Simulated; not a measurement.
# Mg3Mn: magnetic order and moments

This session on Mg3Mn sets out to find which magnetic order is lowest.

Computed with an electronic-structure code (DFT PBE, scalar-relativistic, plane waves, PAW for the base; runs at other levels say so in their headings and inputs, unless a step's input says otherwise).

### 1 The structure to begin with

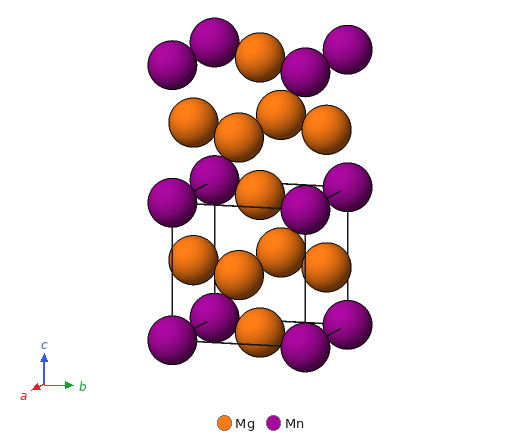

Start, viewed slightly off an axis; magnesium orange, manganese purple. 1×1×2 cells are drawn. Atoms on the faces are drawn again on the opposite ones.

As a file:

```
Mg Mn
1.0
     4.29757    0.00000    0.00000
     0.00000    4.29757    0.00000
     0.00000    0.00000    4.29757
Mg Mn
3 1
Direct
  0.50000 0.50000 0.00000
  0.50000 0.00000 0.50000
  0.00000 0.50000 0.50000
  0.00000 0.00000 0.00000
```

The structure comes from the Materials Project (structure only); it is used as listed.

### 2 The base input

The input, input.yaml:

```yaml
crystal:
  lattice:
    - [4.297571, 0.0, 0.0]
    - [0.0, 4.297571, 0.0]
    - [0.0, 0.0, 4.297571]
  atoms:
    - { symbol: Mg, position: [0.5, 0.5, 0.0] }
    - { symbol: Mg, position: [0.5, 0.0, 0.5] }
    - { symbol: Mg, position: [0.0, 0.5, 0.5] }
    - { symbol: Mn, position: [0.0, 0.0, 0.0], spin: 4.23 }
basis:
  ecutwfc: 420
kpoints:
  mp_grid: { grid: [10, 10, 10] }
hamiltonian:
  xc: pbe
scf:
  occupations: { method: gaussian, width: 0.1 }
output:
  forces: true
  stress: true
  eigenvalues: true
  populations: true
magnetization:
  spin_polarized: true
```

Its results, from an earlier run: -2417.3675 eV/atom at zero smearing, pressure -0.17 GPa, largest force 0.000 eV/Å, no gap on the mesh, site moments Mg -0.07 (×3), Mn +3.74 μB, in 11 SCF cycles and 16 s.

### 3 Magnetic start with r2SCAN: no spin polarisation

The input, input.yaml:

```yaml
crystal:
  lattice:
    - [4.297571, 0.0, 0.0]
    - [0.0, 4.297571, 0.0]
    - [0.0, 0.0, 4.297571]
  atoms:
    - { symbol: Mg, position: [0.5, 0.5, 0.0] }
    - { symbol: Mg, position: [0.5, 0.0, 0.5] }
    - { symbol: Mg, position: [0.0, 0.5, 0.5] }
    - { symbol: Mn, position: [0.0, 0.0, 0.0] }
basis:
  ecutwfc: 500
kpoints:
  mp_grid: { grid: [10, 10, 10] }
hamiltonian:
  xc: r2scan
scf:
  occupations: { method: gaussian, width: 0.1 }
  lower_state_search: "off"
output:
  forces: true
  stress: true
  eigenvalues: true
```

Command:

```bash
$ dft run input.yaml --threads 1 --pin off --max-ram 2560MiB --backend cpu --events-out ev --progress --plain --runs-dir out
```

Output (excerpt; [...] marks lines left out):

```text
Warning: RAYON_NUM_THREADS=1 ignored (pool sized by the plan → 1); use --threads N
[...]
Pseudopotentials: kind: paw
Pseudopotential: Mg, paw, valence charge 10, recommended cutoff 500 eV (meta_gga), Mg.paw
Pseudopotential: Mn, paw, valence charge 15, recommended cutoff 500 eV (meta_gga), Mn.paw
Functional definition: r2SCAN
[...]
Crystal: 4 atoms, lattice volume = 79.372 Å³
Basis set: ecut = 500 eV, 2007 PW (Γ), exchange–correlation on 128×128×128 points (64 copies of the dense FFT grid, shifted against one another)
Bands: 27, of which v1, the nominal top of the filled ones, is band 23 counted from 1 (22 counted from 0)
Symmetry: 48 space group operations
Space group: Pm-3m (ITA 221), of the structure as read, at distance tolerance 4.3e-5 Å
k-points: 56 of 1000
[...]
SCF iter   1: F=-9680.465838 eV  HF=-9680.503565 eV  |F-HF|=3.77e-2  |Δ(HF+E_count)|=         —  Δρ=1.97e-2  dr2=1.66e-1  dr2_τ=3.64e-2  ethr=1.77e-3  ⟨swp⟩=5.3  Hψ=5626  notcnv=0
[...]
SCF iter  10: F=-9680.624182 eV  HF=-9680.624182 eV  |F-HF|=1.16e-8  |Δ(HF+E_count)|=   9.23e-9  Δρ=4.15e-6  dr2=1.32e-8  dr2_τ=5.67e-11  ethr=2.22e-10  ⟨swp⟩=4.8  Hψ=5887  notcnv=0
[...]
SCF converged after 10 iterations
Free energy (F): -9680.624182 eV
[...]
E sigma→0 (E₀):  -9680.614438 eV
Entropy (-TS):   -0.019489 eV (-4.872 meV/atom)
Fermi energy:    7.337114 eV
[...]
--- Forces (eV/Å), atoms counted from 1 ---
  atom   1  Mg     0.00000000     0.00000000    -0.00000000
  atom   2  Mg     0.00000000    -0.00000000     0.00000000
  atom   3  Mg     0.00000000    -0.00000000    -0.00000000
  atom   4  Mn    -0.00000000     0.00000000     0.00000000
[...]
--- Stress (GPa, compression-positive) ---
       -6.282639       0.000000       0.000000
        0.000000      -6.282639       0.000000
        0.000000       0.000000      -6.282639
  P = ⅓ Tr σ = -6.2826 GPa (-62.826 kbar)
--- Band table (eV; the first three rows and the last of 56) ---
  k-point 0: bands = ["-74.4396", "-71.1074", "-71.1014", "-71.1014", "-41.9463", "-41.9463", "-41.9463", "-36.2428", "-36.2428", "-36.2428", "-36.1835", "-36.1835", "-36.1835", "-36.1821", "-36.1821", "-36.1821", "-0.0618", "6.3154", "6.3154", "6.7269", "6.7269", "6.7269", "7.7770", [...]
[...]
```

Run time: 14 s. Hardware: 1 thread of Arm Neoverse V2, shared host; peak memory 0.54 GiB.

Result: -2420.1536 eV/atom at zero smearing, pressure -6.28 GPa and no gap on the mesh.

### 4 Magnetic start with r2SCAN: ferromagnetic

Edit input.yaml of step 3 so:

```diff
@@ -9,3 +9,3 @@
     - { symbol: Mg, position: [0.0, 0.5, 0.5] }
-    - { symbol: Mn, position: [0.0, 0.0, 0.0] }
+    - { symbol: Mn, position: [0.0, 0.0, 0.0], spin: 4.0 }
 basis:
@@ -23 +23,8 @@
   eigenvalues: true
+  populations: true
+  write_density: true
+  write_potential: true
+  elf: true
+  volumetric_format: npy
+magnetization:
+  spin_polarized: true
```

Command:

```bash
$ dft run input.yaml --threads 1 --pin off --max-ram 2560MiB --backend cpu --events-out ev --progress --plain --runs-dir out
```

Output:

```text
Warning: RAYON_NUM_THREADS=1 ignored (pool sized by the plan → 1); use --threads N
Engine: dft, aarch64-unknown-linux-gnu
[... 4 set-up lines as earlier in the session ...]
  parameter k0 = 0.174
  parameter k1 = 0.065
  parameter a1 = 4.9479
  exchange = r2scan_x(k0 = k0, k1 = k1, a1 = a1)
  correlation = r2scan_c
Crystal: 4 atoms, lattice volume = 79.372 Å³
Basis set: ecut = 500 eV, 2007 PW (Γ), exchange–correlation on 128×128×128 points (64 copies of the dense FFT grid, shifted against one another)
Bands: 30, of which v1, the nominal top of the filled ones, is band 23 counted from 1 (22 counted from 0)
[... 2 set-up lines as earlier in the session ...]
Magnetic group: BNS 221.92 (UNI 1594), of the structure as read, at distance tolerance 4.3e-5 Å
k-points: 56 of 1000
Non-local potential: Mg, projectors of the file, l = 0: 3, l = 1: 2, l = 2: 1
Non-local potential: Mn, projectors of the file, l = 0: 3, l = 1: 2, l = 2: 3, l = 3: 1
PAW form: soft (Blöchl's): semilocal exchange-correlation on the pseudo side does not see the compensation charge
PAW frozen core: Mg, regenerated for the run's functional (the file was generated under x = pbe(κ = 0.804, μ = 0.2195149727645171), c = pbe(β = 0.06672455060314922))
PAW frozen core: Mn, regenerated for the run's functional (the file was generated under x = pbe(κ = 0.804, μ = 0.2195149727645171), c = pbe(β = 0.06672455060314922))
PAW one-centre angular grid: Mg, 302 points (default); XC on 224 Gauss nodes
PAW one-centre angular grid: Mn, 590 points (default); XC on 160 Gauss nodes
Initial density: superposition of atomic densities (chi_scale 0.1, normalization cell)
Starting moments: Σ|m| = 4 μB on 1 of 4 sites
Initial wavefunctions: pseudopotential atomic-orbital guess
Functional: x = r2scan, c = r2scan; τ floored in thin density (d = 2e-4 eV/Å³)
SCF iter   1: F=-9680.061858 eV  HF=-9682.926907 eV  |F-HF|=2.87e0  |Δ(HF+E_count)|=         —  Δρ=2.87e-2 (↑2.83e-2 ↓2.87e-2)  dr2=3.62e0  dr2_τ=1.61e-2  dr2_m=1.17e-2  M=3.489 μB ∫|m|=4.085 μB  β_m=0.30  ethr=3.10e-3  ⟨swp⟩=6.3  Hψ=13342  notcnv=0
preconditioner: auto → Kerker (q_TF=auto, 2.482 Å⁻¹)  [metal: Δε(μ)=0.008 eV  Ē_g=6.524 eV  σ=0.100 eV  W_gap=0.04  n_scr=18 (ndim 8)  ℏωp=15.0 eV  f_vac=0.000  D(μ)=3.59/eV (n_scr^D=26)]
spin=Collinear: Kerker preconditioning applied to the charge; magnetization (m = ρ↑ − ρ↓) channel mixes plain (no charge-response kernel on spin).
SCF iter   2: F=-9682.762030 eV  HF=-9682.775761 eV  |F-HF|=1.37e-2  |Δ(HF+E_count)|=   1.51e-1  Δρ=1.19e-2 (↑9.63e-3 ↓1.19e-2)  dr2=2.79e-1  dr2_τ=2.04e-3  dr2_m=4.40e-2  M=3.863 μB ∫|m|=4.418 μB  β_m=1.20  ethr=3.10e-3  ⟨swp⟩=2.1  Hψ=5932  notcnv=0  defer=203
Mixer restart at iter 2: flushing history
spin-set hold released at iteration 2 (the charge has settled, or the pull on large starting moments outlasts its swing): the magnetisation degrees of freedom join the quasi-Newton model from the next iteration; the mixer history was flushed
SCF iter   3: F=-9682.821995 eV  HF=-9682.870405 eV  |F-HF|=4.84e-2  |Δ(HF+E_count)|=   9.46e-2  Δρ=6.33e-3 (↑5.86e-3 ↓6.33e-3)  dr2=1.94e-1  dr2_τ=4.92e-4  dr2_m=1.19e-3  M=3.865 μB ∫|m|=4.628 μB  β_m=1.20  ethr=6.20e-4  ⟨swp⟩=2.0  Hψ=5282  notcnv=0  defer=200  κ⁻¹=1.0e0(r=1)
SCF iter   4: F=-9682.848399 eV  HF=-9682.873200 eV  |F-HF|=2.48e-2  |Δ(HF+E_count)|=   2.79e-3  Δρ=4.17e-3 (↑4.17e-3 ↓3.92e-3)  dr2=9.29e-2  dr2_τ=7.87e-5  dr2_m=1.13e-3  M=3.911 μB ∫|m|=4.751 μB  β_m=1.20  ethr=4.31e-4  ⟨swp⟩=2.0  Hψ=5104  notcnv=0  defer=198  κ⁻¹=3.1e-1(r=2)
SCF iter   5: F=-9682.878349 eV  HF=-9682.875311 eV  |F-HF|=3.04e-3  |Δ(HF+E_count)|=   2.11e-3  Δρ=1.60e-3 (↑1.55e-3 ↓1.60e-3)  dr2=4.61e-3  dr2_τ=1.83e-4  dr2_m=6.82e-4  M=4.031 μB ∫|m|=4.837 μB  β_m=1.20  ethr=2.06e-4  ⟨swp⟩=2.0  Hψ=5632  notcnv=0  defer=198  κ⁻¹=6.3e-2(r=3)
SCF iter   6: F=-9682.880571 eV  HF=-9682.883377 eV  |F-HF|=2.81e-3  |Δ(HF+E_count)|=   8.07e-3  Δρ=1.07e-3 (↑1.05e-3 ↓1.07e-3)  dr2=5.08e-3  dr2_τ=2.96e-5  dr2_m=4.83e-5  M=4.050 μB ∫|m|=4.817 μB  β_m=1.20  ethr=1.02e-5  ⟨swp⟩=2.3  Hψ=6535  notcnv=0  defer=198  κ⁻¹=4.3e-3(r=4)
SCF iter   7: F=-9682.882206 eV  HF=-9682.882856 eV  |F-HF|=6.50e-4  |Δ(HF+E_count)|=   5.21e-4  Δρ=8.20e-4 (↑8.20e-4 ↓7.41e-4)  dr2=1.84e-3  dr2_τ=3.21e-5  dr2_m=8.91e-5  M=4.040 μB ∫|m|=4.812 μB  β_m=1.20  ethr=1.02e-5  ⟨swp⟩=1.7  Hψ=3902  notcnv=0  defer=197  κ⁻¹=3.2e-3(r=5)
SCF iter   8: F=-9682.883216 eV  HF=-9682.883081 eV  |F-HF|=1.35e-4  |Δ(HF+E_count)|=   2.25e-4  Δρ=3.12e-4 (↑3.12e-4 ↓2.96e-4)  dr2=1.34e-4  dr2_τ=2.32e-6  dr2_m=7.81e-6  M=4.028 μB ∫|m|=4.788 μB  β_m=1.20  ethr=4.09e-6  ⟨swp⟩=2.0  Hψ=6378  notcnv=0  defer=197  κ⁻¹=1.1e-4(r=6)
SCF iter   9: F=-9682.883275 eV  HF=-9682.883250 eV  |F-HF|=2.52e-5  |Δ(HF+E_count)|=   1.68e-4  Δρ=1.23e-4 (↑8.69e-5 ↓1.23e-4)  dr2=2.23e-5  dr2_τ=3.44e-7  dr2_m=5.49e-7  M=4.029 μB ∫|m|=4.793 μB  β_m=1.20  ethr=2.97e-7  ⟨swp⟩=2.0  Hψ=5393  notcnv=0  defer=197  κ⁻¹=4.7e-5(r=7)
SCF iter  10: F=-9682.883271 eV  HF=-9682.883271 eV  |F-HF|=3.53e-7  |Δ(HF+E_count)|=   2.16e-5  Δρ=8.35e-5 (↑8.35e-5 ↓7.14e-5)  dr2=1.79e-5  dr2_τ=1.40e-7  dr2_m=1.39e-7  M=4.029 μB ∫|m|=4.792 μB  β_m=1.20  ethr=4.96e-8  ⟨swp⟩=2.0  Hψ=5786  notcnv=0  defer=197  κ⁻¹=1.7e-5(r=8)
SCF iter  11: F=-9682.883275 eV  HF=-9682.883274 eV  |F-HF|=3.32e-7  |Δ(HF+E_count)|=   3.06e-6  Δρ=3.62e-5 (↑3.62e-5 ↓3.00e-5)  dr2=2.92e-6  dr2_τ=3.60e-8  dr2_m=4.94e-8  M=4.030 μB ∫|m|=4.792 μB  β_m=1.20  ethr=3.99e-8  ⟨swp⟩=2.1  Hψ=4862  notcnv=0  defer=197  κ⁻¹=3.5e-6(r=8)
SCF iter  12: F=-9682.883276 eV  HF=-9682.883275 eV  |F-HF|=1.20e-6  |Δ(HF+E_count)|=   3.26e-7  Δρ=2.35e-5 (↑2.35e-5 ↓2.13e-5)  dr2=9.02e-7  dr2_τ=9.69e-9  dr2_m=1.03e-8  M=4.029 μB ∫|m|=4.792 μB  β_m=1.20  ethr=6.49e-9  ⟨swp⟩=2.0  Hψ=5698  notcnv=0  defer=197  κ⁻¹=1.6e-6(r=8)
SCF iter  13: F=-9682.883276 eV  HF=-9682.883276 eV  |F-HF|=1.48e-7  |Δ(HF+E_count)|=   1.23e-6  Δρ=1.78e-5 (↑1.68e-5 ↓1.78e-5)  dr2=7.12e-7  dr2_τ=5.27e-9  dr2_m=9.50e-9  M=4.029 μB ∫|m|=4.792 μB  β_m=1.20  ethr=2.01e-9  ⟨swp⟩=2.0  Hψ=5686  notcnv=0  defer=197  κ⁻¹=1.4e-5(r=8)
SCF iter  14: F=-9682.883276 eV  HF=-9682.883276 eV  |F-HF|=8.35e-10  |Δ(HF+E_count)|=   3.66e-7  Δρ=6.46e-6 (↑6.46e-6 ↓6.40e-6)  dr2=9.49e-8  dr2_τ=8.24e-10  dr2_m=4.24e-10  M=4.029 μB ∫|m|=4.792 μB  β_m=1.20  ethr=2.22e-10  ⟨swp⟩=10.8  Hψ=23176  notcnv=0  κ⁻¹=2.5e-6(r=8)
SCF iter  15: F=-9682.883276 eV  HF=-9682.883276 eV  |F-HF|=5.16e-9  |Δ(HF+E_count)|=   1.52e-8  Δρ=1.31e-6 (↑1.26e-6 ↓1.31e-6)  dr2=2.29e-9  dr2_τ=9.62e-11  dr2_m=3.05e-10  M=4.029 μB ∫|m|=4.792 μB  ethr=2.11e-10  ⟨swp⟩=7.0  Hψ=17768  notcnv=0
SCF 1 converged in 15 iterations: F = -9682.883276 eV  dr2 = 2.29e-9
this state was not tested for a lower state beside it, because the mixer in use, unlike msr1, does not test its closes by its own steps (another_mixer; see scf.mixing.algorithm and scf.lower_state_search)
SCF converged after 15 iterations
Magnetization: 4.0290 μB (24.5145 up, 20.4855 down)
Absolute magnetization: 4.7918 μB (∫|ρ↑−ρ↓|, with the PAW one-centre terms)
Spin contamination: 0.4041 ħ² per cell (⟨S²⟩ above its minimum at these occupations)
Per-site moments (μB) at R_I (Å): [(-0.06860553267156096, 1.253522158651394), (-0.06860553267156111, 1.253522158651394), (-0.06860553267156105, 1.253522158651394), (4.233153432750635, 1.253522158651394)]
Free energy (F): -9682.883276 eV
Harris-Foulkes:  -9682.883276 eV  (|F-HF|=5.16e-9)
Internal energy: -9682.871198 eV  (E = F + TS)
E sigma→0 (E₀):  -9682.877237 eV
Entropy (-TS):   -0.012078 eV (-3.020 meV/atom)
Fermi energy:    7.719284 eV
--- Per-component energies (eV) ---
  E_band       = -1417.893701
  E_kinetic    = 523.102778
  E_local      = -7015.177682  (includes V_loc(G=0)·N_el)
  E_nonlocal   = 538.698757
  E_hartree    = 2620.866114
  E_xc         = -187.307438
  E_vxc        = -274.322537  (∫ρ·V_xc dr)
  E_paw        = -2203.293106  (= ΣΔE_a)
  E_vpaw       = -450.590878  (= ΣTr[D̂ρ^β])
  E_aug_tail   = -0.000008  (compensation charges beyond the density's cutoff)
  E_vtau       = 18.665729  (kinetic-family band-sum trace: ∫τ·v_τ [+ j·A + Jᵃ·Aᵃ] dr)
  E_ewald      = -3959.398945
  E_core_change = -0.361668  (= ΣΔE_core)
  E_smearing   = -0.012078  (= −TS)
  E_closure    = -0.000000  (closes the sum)
  Σ components = -9682.883276   (vs F -9682.883276, Δ=0.00e0)
--- Forces (eV/Å), atoms counted from 1 ---
  atom   1  Mg     0.00000000    -0.00000000     0.00000000
  atom   2  Mg    -0.00000000    -0.00000000     0.00000000
  atom   3  Mg     0.00000000     0.00000000    -0.00000000
  atom   4  Mn    -0.00000000     0.00000000     0.00000000
  max |Σ_I F_I| component: 5.44e-29 eV/Å
--- Stress (GPa, compression-positive) ---
        0.995426      -0.000000       0.000000
        0.000000       0.995426       0.000000
       -0.000000       0.000000       0.995426
  P = ⅓ Tr σ = 0.9954 GPa (9.954 kbar)
--- Band table (eV; the first three rows and the last of 112) ---
  k-point 0 ↑: bands = ["-77.7163", "-70.8586", "-70.8527", "-70.8527", "-45.1850", "-45.1850", "-45.1850", "-35.9804", "-35.9804", "-35.9804", "-35.9414", "-35.9414", "-35.9414", "-35.9361", "-35.9361", "-35.9361", "-0.0482", "3.8107", "3.8107", "4.1888", "4.1888", "4.1888", "7.6999", "7.6999", "7.6999", "8.4900", "10.7765", "10.7765", "15.8746", "15.8746"]
  k-point 1 ↑: bands = ["-77.7163", "-70.8584", "-70.8528", "-70.8527", "-45.1850", "-45.1850", "-45.1850", "-35.9800", "-35.9800", "-35.9796", "-35.9415", "-35.9415", "-35.9414", "-35.9370", "-35.9364", "-35.9364", "0.0396", "3.8127", "3.8174", "4.1700", "4.1700", "4.1908", "6.8368", "7.7999", "7.7999", "8.9703", "10.8387", "11.3524", "14.5884", "14.5884"]
  k-point 2 ↑: bands = ["-77.7163", "-70.8581", "-70.8532", "-70.8527", "-45.1851", "-45.1849", "-45.1849", "-35.9788", "-35.9788", "-35.9775", "-35.9420", "-35.9420", "-35.9415", "-35.9394", "-35.9371", "-35.9371", "0.3014", "3.7871", "3.8350", "4.1230", "4.1230", "4.1962", "5.6742", "8.0904", "8.0904", "9.3315", "11.0252", "12.7481", "13.2612", "13.2612"]
  k-point 55 ↓: bands = ["-72.1354", "-70.8680", "-70.8680", "-70.8680", "-39.6154", "-39.6154", "-39.6154", "-36.0198", "-35.9807", "-35.9807", "-35.9807", "-35.9682", "-35.9682", "-35.9457", "-35.9457", "-35.9457", "5.7850", "5.9234", "5.9234", "5.9234", "5.9465", "5.9465", "5.9465", "7.7061", "9.4660", "9.4660", "10.7818", "10.7818", "10.7818", "20.6923"]
--- Löwdin populations: 4 sites ---
  site symbol       q [e]    m [muB]
     0     Mg      9.3491    -0.0596
     1     Mg      9.3491    -0.0596
     2     Mg      9.3491    -0.0596
     3     Mn     14.9987     4.3821
  spilling = 0.043425 (of n_electrons = 45.000000)
```

Run time: 49 s. Hardware: 1 thread of Arm Neoverse V2, shared host; peak memory 0.64 GiB.

By site:

```tsv
atom	moment in the atom's sphere (μB)	Löwdin electrons
Mg1	-0.07	9.35
Mg2	-0.07	9.35
Mg3	-0.07	9.35
Mn4	4.23	15.00
```

The Löwdin counts miss 1.95 of the 45 electrons, which the atomic orbitals do not span, so they are no charges.

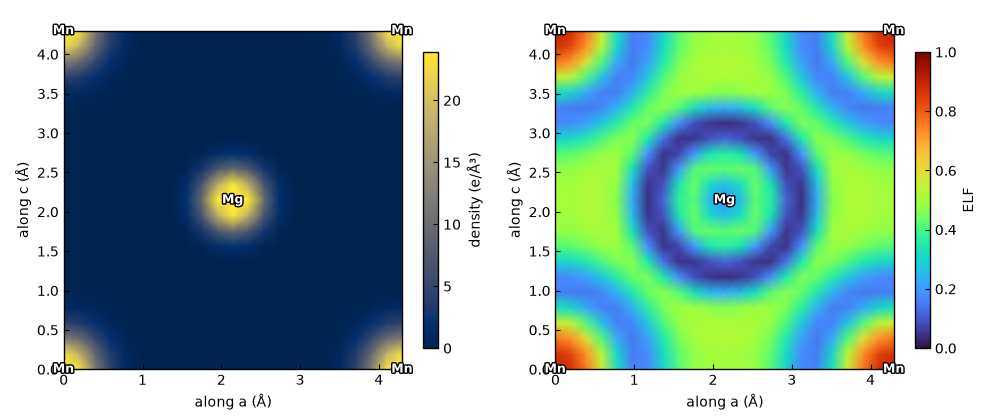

Density (left) and ELF (right) in a lattice plane of the grid's cell (edges 4.30 and 4.30 Å, at 0.000 of the third edge), which holds Mg and Mn. Only atoms in the plane are labelled; the density scale stops at 23.91 e/Å³. Both are smooth fields of the valence electrons: close to the nuclei they are not physical.

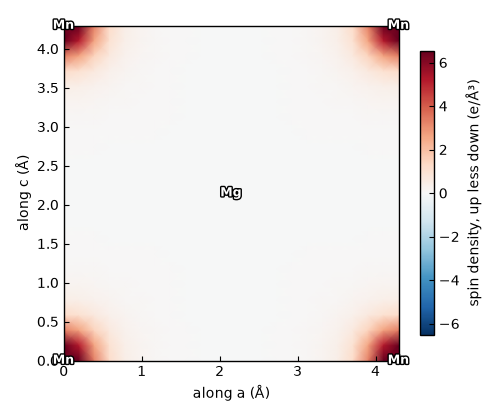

Spin density in a lattice plane of the grid's cell (edges 4.30 and 4.30 Å, at 0.000 of the third edge), which holds Mg and Mn.

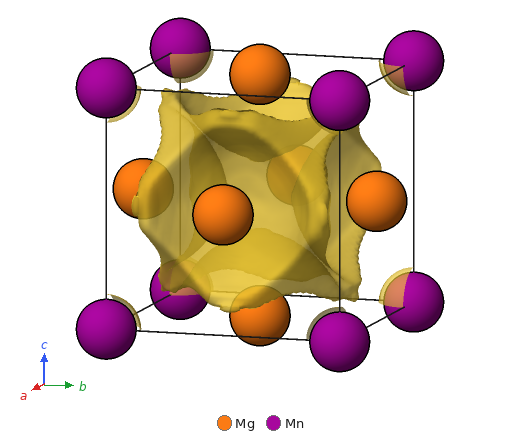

Surface of ELF = 0.53, drawn in one cell.

The highest ELF values outside the cores: 0.59 between the atoms, 1.8 Å from Mg.

This run gives -2420.7193 eV/atom at zero smearing, pressure 1.00 GPa and no gap on the mesh. Site moments in spheres: Mg -0.07 (×3), Mn +4.23 μB; cell moment 4.03 μB. The log warns that the state wasn't tested for a lower one.

(Continued in part 2 of 2.)
